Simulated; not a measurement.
# Lattice vibrations of Au along high-symmetry lines

Gold (Au), cubic, space group Fm3̄m (No. 225), with a = 4.048 Å. The plot shows phonons computed with LDA from force constants that density-functional perturbation theory gave on 4 × 4 × 4 wavevectors (a plane-wave cutoff of 420 eV and 24 × 24 × 24 k-points), at the computed lattice constants.

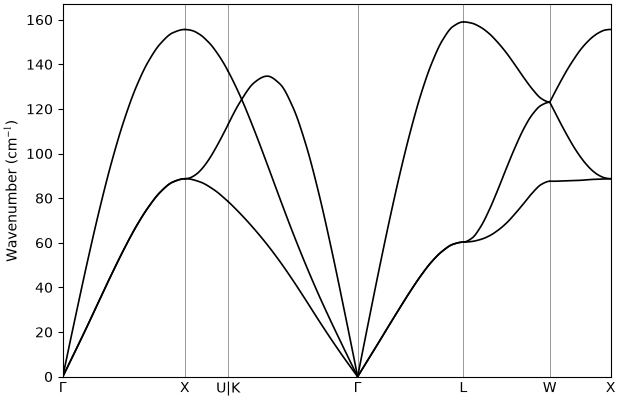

One atom in the primitive cell leaves just the three acoustic branches. On the lines shown the spectrum ends at 159 cm⁻¹, at L. Along Γ–X, for example, the two lowest branches coincide: they are the transverse acoustic pair, which reaches 88.7 cm⁻¹ at X.

| point | frequencies (cm⁻¹) |
| --- | --- |
| Γ | 0.0 (3×) |
| X | 88.7 (2×), 156 |
| U, K | 78.5, 113, 137 |
| L | 60.3 (2×), 159 |
| W | 87.6, 123 (2×) |

Run time: 5.9 min on 4 threads of Arm Neoverse V1, shared host (DFPT phonons, LDA, Au, 1 atom, k-mesh 24×24×24, cutoff 420 eV, q-mesh 4×4×4).
